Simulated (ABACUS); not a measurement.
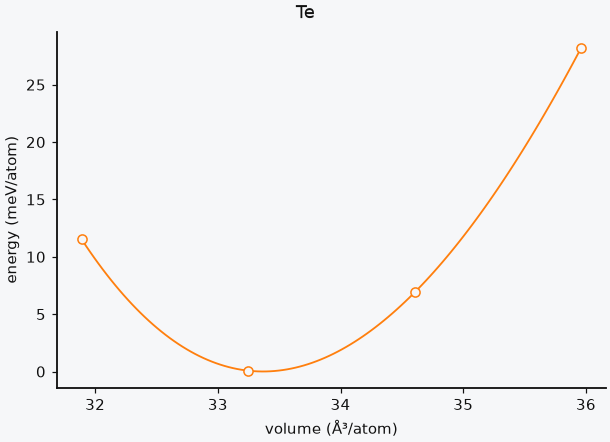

The plot gives the computed energy against volume for Te, space group P3_121 (No. 152).

Starting cell:
```cif
data_structure
_symmetry_space_group_name_H-M 'P 1'
_symmetry_Int_Tables_number 1
_cell_length_a 4.4540
_cell_length_b 4.4540
_cell_length_c 5.9240
_cell_angle_alpha 90.000
_cell_angle_beta 90.000
_cell_angle_gamma 120.000
_cell_volume 101.78
loop_
_atom_site_label
_atom_site_type_symbol
_atom_site_fract_x
_atom_site_fract_y
_atom_site_fract_z
_atom_site_occupancy
Te1 Te 0.73100 0.73100 0.00000 1
Te2 Te 0.00000 0.26900 0.66667 1
Te3 Te 0.26900 0.00000 0.33333 1
```

Method: DFT in plane waves or numerical atomic orbitals with pseudopotentials, no spin polarisation; energies at scaled volumes of the given cell, shape and fractions fixed, counted from the fit's minimum, third-order Birch-Murnaghan fit (ABACUS 3.10.1). Level: PBEsol.

| setting | value |
| --- | --- |
| k mesh | 6×6×4 |
| occupations | Fermi–Dirac |
| smearing width | 0.05 eV |
| potentials | SG15 ONCV 1.2 PBE |
| wave cutoff | 1129 eV |
| density cutoff | 4517 eV |
| program settings | basis pw |

From this curve and the settings, what does the calculation give for the pressure at the same points?

The pressure falls from 2.60 GPa at volume 31.89 Å³/atom to −3.25 GPa at 35.96 Å³/atom, and changes sign near 33.4 Å³/atom.

```csv
volume (Å³/atom),pressure (GPa)
31.89,2.60
33.25,0.19
34.60,-1.73
35.96,-3.25
```

Keep in mind: shape and atomic fractions are frozen while scaling, which makes layered, chain and framework solids too stiff.

Cost: 4 of the runs behind this (PBEsol equation of state; inputs of 3 atoms) took 22 to 33 s of wall time each, on 4 MPI ranks of Intel Xeon Platinum 8375C (Ice Lake). The hosts were shared with other jobs, which can slow a run.
